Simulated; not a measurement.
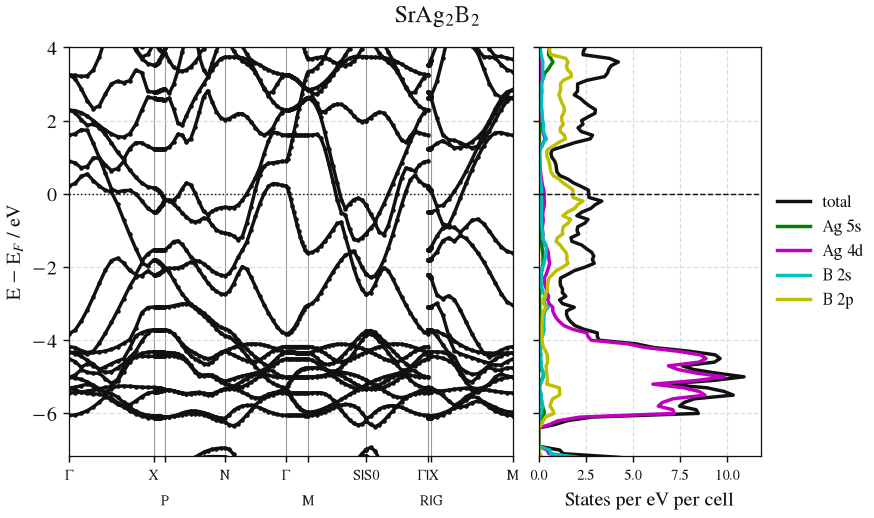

Band structure and density of states. Energies are counted from the Fermi level. The partial curves are projected on Löwdin-orthogonalised atomic shells.

**What lattice type does the k path imply?**

A body-centred tetragonal lattice: the path Γ–X–P–N–Γ–M–S|S0–Γ|X–R|G–M runs through the special points of its Brillouin zone.

Structure: SrAg₂B₂, space group I4/mmm (No. 139), 5 atoms in the cell; a = 8.57 Å, b = 8.57 Å, c = 8.57 Å, α = 159.18°, β = 159.18°, γ = 29.60°.

Level of theory: DFT PBE, scalar-relativistic, plane waves, PAW, no spin polarisation, 16×16×16 k mesh.

**Metal, semiconductor or insulator?**

A metal: 3 bands cross the Fermi level along this path.

**Which states dominate at the Fermi level?**

By projected weight, the states within 0.3 eV of the Fermi level are B 2p (75 %).

The structure is an invented one, so it need not be a known or stable phase.

The PBE single point behind this (5 atoms in its input) took 2.1 min (wall time) on one thread of Intel Xeon Platinum 8488C (Sapphire Rapids), with a peak memory of 1.4 GiB. The host was shared with other jobs. The program was a development build.
